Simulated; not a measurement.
# AlNi8Si15: geometry relaxation (part 1 of 3)

- system: AlNi8Si15 (slab, 24 atoms in the cell)
- method: DFT PBE, scalar-relativistic, plane waves, PAW, spin-polarised

The structure derives from an entry of the Crystallography Open Database. The input holds or restrains some coordinates. Forces given for the steps count only the free coordinates. It belongs to a series of runs on one base structure; here: Al in place of Si, atoms relaxed.

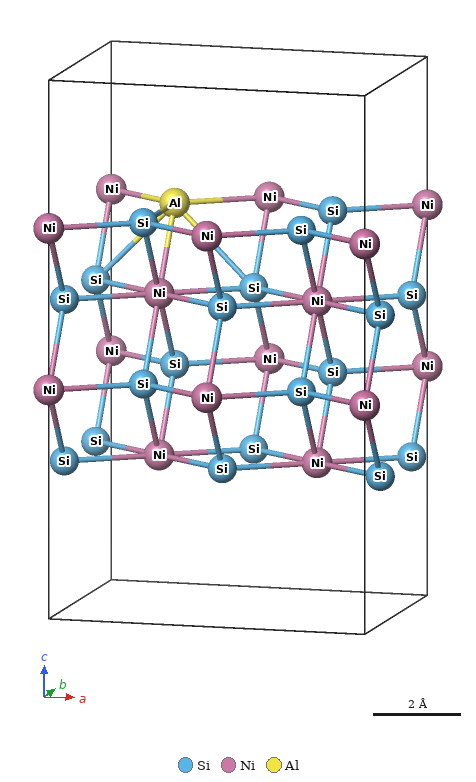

Figure 1. The input geometry (ball-and-stick view of the cell of the calculation, with the vacuum cut short, seen slightly off an axis). An atom can appear more than once, as a periodic image.

Input:
```yaml
crystal:
  lattice:
    - [7.62968216, 0.0, 0.0]
    - [0.0, 5.395, 0.0]
    - [0.0, 0.0, 22.7222616515]
  atoms:
    - { symbol: Si, position: [0.0, 0.75, 0.3740824804] }
    - { symbol: Si, position: [0.5, 0.75, 0.3740824804] }
    - { symbol: Si, position: [0.0, 0.25, 0.3740824804] }
    - { symbol: Si, position: [0.5, 0.25, 0.3740824804] }
    - { symbol: Ni, position: [0.25, 0.5, 0.3740824804], spin: 2.0 }
    - { symbol: Ni, position: [0.75, 0.5, 0.3740824804], spin: 2.0 }
    - { symbol: Si, position: [0.25, 0.25, 0.45802749] }
    - { symbol: Si, position: [0.75, 0.25, 0.45802749] }
    - { symbol: Si, position: [0.25, 0.75, 0.45802749] }
    - { symbol: Si, position: [0.75, 0.75, 0.45802749] }
    - { symbol: Ni, position: [0.0, 0.0, 0.45802749], spin: 2.0 }
    - { symbol: Ni, position: [0.5, 0.0, 0.45802749], spin: 2.0 }
    - { symbol: Si, position: [0.0, 0.75, 0.54197251] }
    - { symbol: Si, position: [0.5, 0.75, 0.54197251] }
    - { symbol: Si, position: [0.0, 0.25, 0.54197251] }
    - { symbol: Si, position: [0.5, 0.25, 0.54197251] }
    - { symbol: Ni, position: [0.25, 0.5, 0.54197251], spin: 2.0 }
    - { symbol: Ni, position: [0.75, 0.5, 0.54197251], spin: 2.0 }
    - { symbol: Si, position: [0.25, 0.25, 0.6259175196] }
    - { symbol: Si, position: [0.75, 0.25, 0.6259175196] }
    - { symbol: Al, position: [0.25, 0.75, 0.6259175196] }
    - { symbol: Si, position: [0.75, 0.75, 0.6259175196] }
    - { symbol: Ni, position: [0.0, 0.0, 0.6259175196], spin: 2.0 }
    - { symbol: Ni, position: [0.5, 0.0, 0.6259175196], spin: 2.0 }
basis:
  ecutwfc: 420.0
  fft_grid_basis: typed
kpoints:
  mp_grid: { grid: [4, 5, 1] }
hamiltonian:
  xc: pbe
  pseudopotentials: { kind: paw }
scf:
  occupations: { method: gaussian, width: 0.1 }
output:
  forces: true
  eigenvalues: true
  populations: true
efield:
  axis: 3
  dipole_correction: true
  ramp_width: 0.04
magnetization:
  spin_polarized: true
relax:
  adjacent_minimum: "off"
  f_tol: 0.04
  max_steps: 40
  constraints: [{ sites: [0, 1, 2, 3, 4, 5, 6, 7, 8, 9, 10, 11] }]
```

Machine: 4 threads of AMD EPYC (Zen 5), 32 GiB of memory available, shared host.

Run as:
```bash
dft run input.yaml --threads 4 --pin off --max-ram 8847MiB --backend cpu --events-out ev --progress --plain --runs-dir out
```

Output:
```
Engine: dft, x86_64-unknown-linux-gnu
Pseudopotentials: kind: paw
Pseudopotential: Si, paw, valence charge 4, recommended cutoff 420 eV (normal), Si.paw
Pseudopotential: Ni, paw, valence charge 18, recommended cutoff 420 eV (normal), Ni.paw
Pseudopotential: Al, paw, valence charge 3, recommended cutoff 420 eV (normal), Al.paw
Functional definition: PBE
  parameter kappa = 0.804
  parameter beta = 0.06672455060314922
  exchange = pbe_x(kappa = kappa, mu = beta*pi^2/3)
  correlation = pbe_c(beta = beta)
Crystal: 24 atoms, lattice volume = 935.297 Å³
Basis set: ecut = 420 eV, 18205 PW (Γ), exchange–correlation on 108×80×320 points (8 copies of the dense FFT grid, shifted against one another)
Bands: 136, of which v1, the nominal top of the filled ones, is band 104 counted from 1 (103 counted from 0)
Symmetry: 2 space group operations
k-points: 9 of 20 (time reversal used)
Non-local potential: Si, projectors of the file, l = 0: 2, l = 1: 2, l = 2: 2
Non-local potential: Ni, projectors of the file, l = 0: 3, l = 1: 2, l = 2: 3, l = 3: 1
Non-local potential: Al, projectors of the file, l = 0: 2, l = 1: 2, l = 2: 1
PAW form: soft (Blöchl's): semilocal exchange-correlation on the pseudo side does not see the compensation charge
PAW one-centre angular grid: Si, 110 points (default); XC on 64 Gauss nodes
PAW one-centre angular grid: Ni, 590 points (default); XC on 64 Gauss nodes
PAW one-centre angular grid: Al, 110 points (default); XC on 64 Gauss nodes
Initial density: superposition of atomic densities (neutral atoms: chi_scale 0, normalization atom)
Starting moments: Σ|m| = 16 μB on 8 of 24 sites
Initial wavefunctions: pseudopotential atomic-orbital guess
Functional: x = pbe(κ = 0.804, μ = 0.2195149727645171), c = pbe(β = 0.06672455060314922)
SCF iter   1: F=—  HF=-56775.032182 eV  |F-HF|=—  |Δ(HF+E_count)|=         —  Δρ=5.11e-2 (↑5.11e-2 ↓3.29e-2)  dr2=1.69e1  dr2_m=1.30e1  M=5.928 μB ∫|m|=10.036 μB  β_m=0.48  ethr=3.10e-3  p=-0.000 e·Å  D=-3.22e-10 V/Å  ΔV_dip=0.00 eV  dr2_dipole=8.99e-3  V_vac-E_F(+/−)=6.61/6.61 eV  ⟨swp⟩=12.8  Hψ=14389  notcnv=0  defer=15
Mixer restart at iter 1: flushing history
efield: sawtooth ramp at fractional position 0.9800 (placed from the atoms, in the widest stretch of the axis that holds none; the zero of the levels goes with the place), width 0.0400; the density the first Hamiltonian is built on has a dipole p = -0.000 e·Å; the dipole correction subtracts the counter field D = -3.22e-10 V/Å, which shifts the + side's vacuum level by +0.00 eV against the − side's; the planar-averaged density in the ramp window peaks in size at 3.3e-6 e/Å³
preconditioner: auto → LDOS  [metal: Δε(μ)=0.008 eV  Ē_g=7.568 eV  σ=0.100 eV  W_gap=0.05  n_scr=152 (ndim 8)  ℏωp=14.5 eV  f_vac=0.568  D(μ)=9.36/eV (n_scr^D=32)]
spin=Collinear: LDOS preconditioning applied to the charge; magnetization (m = ρ↑ − ρ↓) channel mixes plain (no charge-response kernel on spin).
SCF iter   2: F=—  HF=-56777.974132 eV  |F-HF|=—  |Δ(HF+E_count)|=    2.94e0  Δρ=3.15e-2 (↑3.15e-2 ↓3.00e-2)  dr2=4.36e0  dr2_m=7.50e0  M=4.192 μB ∫|m|=8.578 μB  β_m=0.65  ethr=3.10e-3  p=0.020 e·Å  D=3.96e-3 V/Å  ΔV_dip=-0.09 eV  dr2_dipole=1.73e-3  V_vac-E_F(+/−)=5.85/5.94 eV  ⟨swp⟩=2.7  Hψ=3557  notcnv=0  defer=390
density mixer auto → msr1: a metal under ldos (density of states about μ 0.94 of a free-electron gas's, 152 screened modes)
SCF iter   3: F=—  HF=-56793.382944 eV  |F-HF|=—  |Δ(HF+E_count)|=    1.54e1  Δρ=2.39e-2 (↑2.39e-2 ↓8.39e-3)  dr2=2.05e0  dr2_m=1.98e0  M=0.749 μB ∫|m|=4.423 μB  β_m=0.79  ethr=2.11e-3  p=0.044 e·Å  D=8.50e-3 V/Å  ΔV_dip=-0.19 eV  dr2_dipole=5.98e-2  V_vac-E_F(+/−)=4.89/5.09 eV  ⟨swp⟩=4.3  Hψ=5045  notcnv=0  defer=390
SCF iter   4: F=—  HF=-56795.434417 eV  |F-HF|=—  |Δ(HF+E_count)|=    2.05e0  Δρ=1.31e-2 (↑7.14e-3 ↓1.31e-2)  dr2=2.59e0  dr2_m=1.73e-1  M=-0.014 μB ∫|m|=1.250 μB  β_m=0.79  ethr=9.89e-4  p=0.063 e·Å  D=1.22e-2 V/Å  ΔV_dip=-0.28 eV  dr2_dipole=7.06e-2  V_vac-E_F(+/−)=4.79/5.07 eV  ⟨swp⟩=2.4  Hψ=4359  notcnv=0  defer=394
SCF iter   5: F=—  HF=-56794.936195 eV  |F-HF|=—  |Δ(HF+E_count)|=   4.98e-1  Δρ=4.01e-3 (↑2.58e-3 ↓4.01e-3)  dr2=3.62e-1  dr2_m=3.80e-2  M=-0.180 μB ∫|m|=0.395 μB  β_m=0.80  ethr=9.89e-4  p=-0.018 e·Å  D=-3.52e-3 V/Å  ΔV_dip=0.08 eV  dr2_dipole=6.10e-2  V_vac-E_F(+/−)=4.72/4.64 eV  ⟨swp⟩=2.9  Hψ=3726  notcnv=0  defer=394
SCF iter   6: F=—  HF=-56795.038336 eV  |F-HF|=—  |Δ(HF+E_count)|=   1.02e-1  Δρ=1.44e-3 (↑9.07e-4 ↓1.44e-3)  dr2=2.14e-2  dr2_m=7.14e-3  M=-0.042 μB ∫|m|=0.232 μB  β_m=0.90  ethr=1.75e-4  p=0.018 e·Å  D=3.42e-3 V/Å  ΔV_dip=-0.08 eV  dr2_dipole=2.45e-3  V_vac-E_F(+/−)=4.75/4.83 eV  ⟨swp⟩=2.0  Hψ=3857  notcnv=0  defer=394
SCF iter   7: F=—  HF=-56795.056373 eV  |F-HF|=—  |Δ(HF+E_count)|=         —  Δρ=1.58e-3 (↑1.58e-3 ↓1.02e-3)  dr2=3.50e-2  dr2_m=3.06e-3  M=-0.005 μB ∫|m|=0.080 μB  β_m=0.90  ethr=1.03e-5  p=0.004 e·Å  D=8.02e-4 V/Å  ΔV_dip=-0.02 eV  dr2_dipole=1.61e-4  V_vac-E_F(+/−)=4.80/4.82 eV  ⟨swp⟩=3.3  Hψ=5570  notcnv=0  defer=394
SCF iter   8: F=—  HF=-56795.065307 eV  |F-HF|=—  |Δ(HF+E_count)|=   8.93e-3  Δρ=1.83e-3 (↑1.80e-3 ↓1.83e-3)  dr2=7.94e-2  dr2_m=2.71e-5  M=0.001 μB ∫|m|=0.012 μB  β_m=0.63  ethr=1.03e-5  p=0.006 e·Å  D=1.22e-3 V/Å  ΔV_dip=-0.03 eV  dr2_dipole=8.03e-4  V_vac-E_F(+/−)=4.81/4.84 eV  ⟨swp⟩=2.1  Hψ=4531  notcnv=0  defer=394
SCF iter   9: F=—  HF=-56795.052712 eV  |F-HF|=—  |Δ(HF+E_count)|=   1.26e-2  Δρ=5.92e-4 (↑5.58e-4 ↓5.92e-4)  dr2=8.03e-3  dr2_m=1.84e-5  M=0.001 μB ∫|m|=0.011 μB  β_m=0.70  ethr=1.03e-5  p=0.009 e·Å  D=1.65e-3 V/Å  ΔV_dip=-0.04 eV  dr2_dipole=4.66e-5  V_vac-E_F(+/−)=4.80/4.84 eV  ⟨swp⟩=2.1  Hψ=4257  notcnv=0  defer=394
SCF iter  10: F=—  HF=-56795.051543 eV  |F-HF|=—  |Δ(HF+E_count)|=   1.17e-3  Δρ=1.76e-4 (↑1.76e-4 ↓1.71e-4)  dr2=7.25e-4  dr2_m=1.06e-5  M=0.000 μB ∫|m|=0.007 μB  β_m=0.63  ethr=3.88e-6  p=0.007 e·Å  D=1.43e-3 V/Å  ΔV_dip=-0.03 eV  dr2_dipole=1.62e-5  V_vac-E_F(+/−)=4.80/4.83 eV  ⟨swp⟩=2.0  Hψ=3090  notcnv=0  defer=394
SCF iter  11: F=—  HF=-56795.051410 eV  |F-HF|=—  |Δ(HF+E_count)|=   1.33e-4  Δρ=4.61e-5 (↑2.77e-5 ↓4.61e-5)  dr2=3.33e-5  dr2_m=3.04e-6  M=0.000 μB ∫|m|=0.004 μB  β_m=0.60  ethr=3.50e-7  p=0.008 e·Å  D=1.52e-3 V/Å  ΔV_dip=-0.03 eV  dr2_dipole=1.66e-6  V_vac-E_F(+/−)=4.80/4.84 eV  ⟨swp⟩=2.0  Hψ=3677  notcnv=0  defer=394
SCF iter  12: F=—  HF=-56795.051414 eV  |F-HF|=—  |Δ(HF+E_count)|=   3.26e-6  Δρ=1.19e-5 (↑1.19e-5 ↓8.93e-6)  dr2=2.32e-6  dr2_m=3.79e-7  M=0.000 μB ∫|m|=0.002 μB  β_m=0.67  ethr=1.61e-8  p=0.008 e·Å  D=1.57e-3 V/Å  ΔV_dip=-0.04 eV  dr2_dipole=3.13e-8  V_vac-E_F(+/−)=4.80/4.84 eV  ⟨swp⟩=2.1  Hψ=4281  notcnv=0  defer=394
SCF iter  13: F=-56795.051412 eV  HF=-56795.051416 eV  |F-HF|=4.01e-6  |Δ(HF+E_count)|=   1.94e-6  Δρ=1.34e-5 (↑1.34e-5 ↓1.21e-5)  dr2=4.64e-6  dr2_m=6.43e-8  M=-0.000 μB ∫|m|=0.001 μB  ethr=1.12e-9  p=0.008 e·Å  D=1.56e-3 V/Å  ΔV_dip=-0.04 eV  dr2_dipole=4.29e-8  V_vac-E_F(+/−)=4.80/4.84 eV  ⟨swp⟩=17.6  Hψ=15396  notcnv=0
WARN: the starting moments were not kept: the SCF closed with an absolute magnetisation of 9.8e-4 μB, where they sum to 16 μB in size (8 sites). That is at most 0.1 of that sum. Measured as dr2_m measures the in/out step, that magnetisation stands 3.7e-8 eV from none, at or under the dr2_threshold of 4.0e-5 eV: it is no larger than a step whose dr2_m would equal this threshold. The system may hold no moment; this SCF shows only that its start led to no more than that. To try another start: raise the starting moments (crystal.atoms[].spin, magnetization.per_species, magnetization.initial_magnetization, or on a non-collinear deck that types none of these the spinor_matrix: blocks that start its atoms; where the total moment is fixed, keep their sum and leave initial_magnetization as it is; typed ones take the place of any that the run laid by itself, positive ones on a crystal's lanthanoids without a Hubbard term where scf.initial_density.shell_occupations: [] is typed) or, if the notice of its spin-set hold's release reads "site moments contracting" or "site moments show no strong build", lengthen the hold (scf.mixing.spin_hold: { on: { confirm: 4 } }). Each may lead to a state that holds a moment. A second SCF, from the converged charge density, with the starting moments and any scf.initial_density.shell_occupations laid on it anew, would have followed, and was not run: the deck does not ask for one (magnetization.retry_lost_moments is false, the default). To let it run, set magnetization.retry_lost_moments: true and run the deck again, where that key's refused combinations let it; where memory then withholds it, that run's warning says so.
SCF 1 converged in 13 iterations: F = -56795.051412 eV  dr2 = 4.64e-6
  greatest PAW one-centre occupation: 1.001 electrons in one spin orbital (limit 2), on the Ni atom at site 23 (counted from 0), in its partial waves of l = 1
relax step   1: F+E_penalty+E_count = -56795.05141167 eV  Δ(F+E_penalty+E_count) = +0.000e0 eV  max|allowed force component| = 1.366e0 eV/Å  Δτ_max = 0.0000 Å  (13 SCF iters, dr2 threshold 4.00e-5 eV, accepted)
Initial density: handed on by an earlier stage of this run
Starting moments: Σ|m| = 16 μB on 8 of 24 sites; this step starts from the density that it was given
Initial wavefunctions: those handed on with the density
iter 1 solved again at ethr=2.74e-5 eV; its pass at ethr=3.10e-3 eV (dr2=5.66e-2 eV) is discarded
SCF iter   1: F=—  HF=-56795.182144 eV  |F-HF|=—  |Δ(HF+E_count)|=         —  Δρ=5.30e-3 (↑5.07e-3 ↓5.30e-3)  dr2=5.18e-2  dr2_m=2.21e-1  M=-0.001 μB ∫|m|=0.037 μB  β_m=0.30  ethr=2.74e-5  p=0.008 e·Å  D=1.56e-3 V/Å  ΔV_dip=-0.04 eV  dr2_dipole=2.66e-3  V_vac-E_F(+/−)=4.81/4.84 eV  ⟨swp⟩=2.0  Hψ=7681  notcnv=0  defer=393
efield: sawtooth ramp at fractional position 0.9800 (handed on by an earlier solve), width 0.0400; the density the first Hamiltonian is built on has a dipole p = 0.008 e·Å; the dipole correction subtracts the counter field D = 1.56e-3 V/Å, which shifts the + side's vacuum level by -0.04 eV against the − side's; the planar-averaged density in the ramp window peaks in size at 2.1e-6 e/Å³
preconditioner: auto → LDOS  [metal: Δε(μ)=0.092 eV  Ē_g=7.344 eV  σ=0.100 eV  W_gap=0.48  n_scr=90 (ndim 8)  ℏωp=14.5 eV  f_vac=0.578  D(μ)=4.89/eV (n_scr^D=12)]
spin=Collinear: LDOS preconditioning applied to the charge; magnetization (m = ρ↑ − ρ↓) channel mixes plain (no charge-response kernel on spin).
SCF iter   2: F=—  HF=-56795.237404 eV  |F-HF|=—  |Δ(HF+E_count)|=   5.53e-2  Δρ=3.66e-3 (↑3.57e-3 ↓3.66e-3)  dr2=1.36e-2  dr2_m=1.08e-1  M=-0.000 μB ∫|m|=0.031 μB  β_m=0.61  ethr=2.50e-5  p=0.011 e·Å  D=2.08e-3 V/Å  ΔV_dip=-0.05 eV  dr2_dipole=4.40e-4  V_vac-E_F(+/−)=4.79/4.84 eV  ⟨swp⟩=1.3  Hψ=2455  notcnv=0  defer=394
density mixer auto → msr1: a metal under ldos (density of states about μ 0.71 of a free-electron gas's, 152 screened modes)
SCF iter   3: F=—  HF=-56795.299558 eV  |F-HF|=—  |Δ(HF+E_count)|=   6.22e-2  Δρ=4.88e-4 (↑4.69e-4 ↓4.88e-4)  dr2=4.28e-3  dr2_m=6.37e-4  M=-0.000 μB ∫|m|=0.008 μB  β_m=0.57  ethr=6.55e-6  p=0.020 e·Å  D=3.90e-3 V/Å  ΔV_dip=-0.09 eV  dr2_dipole=1.33e-4  V_vac-E_F(+/−)=4.75/4.84 eV  ⟨swp⟩=2.1  Hψ=4274  notcnv=0  defer=394
SCF iter   4: F=—  HF=-56795.299104 eV  |F-HF|=—  |Δ(HF+E_count)|=   4.55e-4  Δρ=2.21e-4 (↑2.21e-4 ↓1.96e-4)  dr2=1.10e-3  dr2_m=3.95e-5  M=-0.000 μB ∫|m|=0.005 μB  β_m=0.52  ethr=2.07e-6  p=0.022 e·Å  D=4.26e-3 V/Å  ΔV_dip=-0.10 eV  dr2_dipole=8.69e-5  V_vac-E_F(+/−)=4.74/4.84 eV  ⟨swp⟩=2.8  Hψ=4289  notcnv=0  defer=394
SCF iter   5: F=—  HF=-56795.298969 eV  |F-HF|=—  |Δ(HF+E_count)|=   1.35e-4  Δρ=4.61e-5 (↑4.61e-5 ↓3.59e-5)  dr2=3.73e-5  dr2_m=7.09e-6  M=-0.000 μB ∫|m|=0.003 μB  β_m=0.54  ethr=5.31e-7  p=0.021 e·Å  D=4.07e-3 V/Å  ΔV_dip=-0.09 eV  dr2_dipole=7.18e-7  V_vac-E_F(+/−)=4.74/4.84 eV  ⟨swp⟩=2.8  Hψ=3615  notcnv=0  defer=394
SCF iter   6: F=—  HF=-56795.299018 eV  |F-HF|=—  |Δ(HF+E_count)|=   4.98e-5  Δρ=6.00e-5 (↑6.00e-5 ↓5.69e-5)  dr2=1.01e-4  dr2_m=1.58e-6  M=-0.000 μB ∫|m|=0.002 μB  β_m=0.66  ethr=1.80e-8  p=0.021 e·Å  D=4.12e-3 V/Å  ΔV_dip=-0.09 eV  dr2_dipole=5.01e-8  V_vac-E_F(+/−)=4.74/4.84 eV  ⟨swp⟩=2.1  Hψ=4229  notcnv=0  defer=394
SCF iter   7: F=-56795.298992 eV  HF=-56795.299019 eV  |F-HF|=2.71e-5  |Δ(HF+E_count)|=   3.06e-7  Δρ=3.38e-5 (↑3.38e-5 ↓3.24e-5)  dr2=3.25e-5  dr2_m=1.76e-7  M=-0.000 μB ∫|m|=0.001 μB  ethr=1.80e-8  p=0.021 e·Å  D=4.09e-3 V/Å  ΔV_dip=-0.09 eV  dr2_dipole=6.86e-8  V_vac-E_F(+/−)=4.74/4.84 eV  ⟨swp⟩=13.7  Hψ=12631  notcnv=0
the starting moments were not kept: the SCF closed with an absolute magnetisation of 8.7e-4 μB, where they sum to 16 μB in size (8 sites). That is at most 0.1 of that sum. Measured as dr2_m measures the in/out step, that magnetisation stands 3.9e-8 eV from none, at or under the dr2_threshold of 1.0e-4 eV: it is no larger than a step whose dr2_m would equal this threshold.
SCF 2 converged in 7 iterations: F = -56795.298992 eV  dr2 = 3.25e-5
[... from here on the iterations of each SCF are left out, up to the last one ...]
```

The PBE relaxation behind this (24 atoms in its input) took 2.8 min (wall time) on 4 threads of AMD EPYC 9R45 (Zen 5). The machine was shared with other jobs. The program was a development build.
